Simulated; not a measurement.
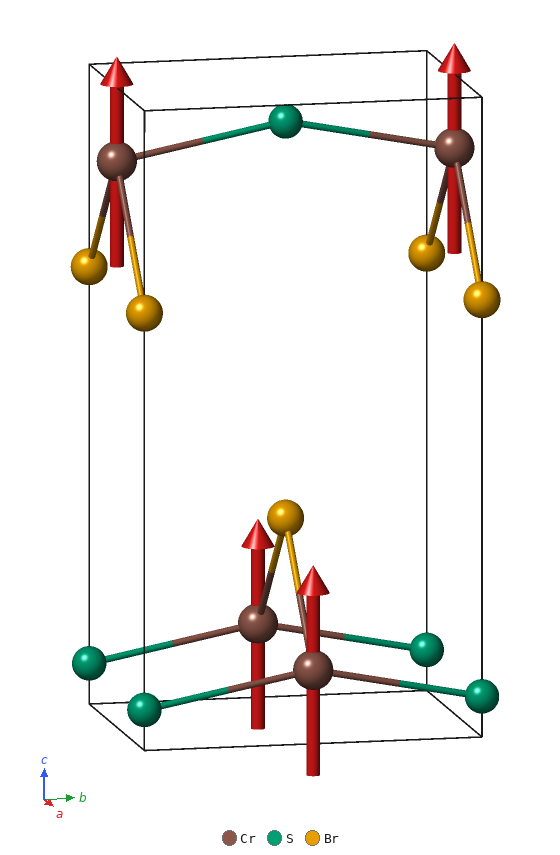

Structure drawing (ball-and-stick), viewed slightly off an axis. One simulation cell is framed, with atoms on its boundary repeated. Arrows are the site magnetic moments above 0.25 μB (those induced on non-metal atoms are left out); longer means larger, in their computed directions (spin part only); red points roughly along the largest moment (counted as +), blue roughly against it and purple across it.

This is the state reached for CrSBr. The calculation used an electronic-structure code, DFT PBE, spin-orbit coupling, plane waves, PAW, with a kinetic-energy cutoff of 420 eV, k-grid 8×6×4, Gaussian smearing of 0.05 eV, spinor wavefunctions.

**Characterise the magnetic order.**

Ferromagnetic (within this cell). Site moments: 2 Cr +2.7 μB. The net spin moment of the whole cell is 6.0 μB, including what lies between the atoms and on sites without an arrow.

It goes back to a structure listed in the Materials Project. It was relaxed at fixed volume with the program, DFT PBE, spin-orbit coupling, plane waves, PAW.

The PBE fixed-volume relaxation with spin-orbit coupling behind this (6 atoms in its input) took 38 s on 4 threads of AMD EPYC 9R45 (Zen 5), with a peak memory of 1.7 GiB. The host was shared with other jobs. The program was a development build.
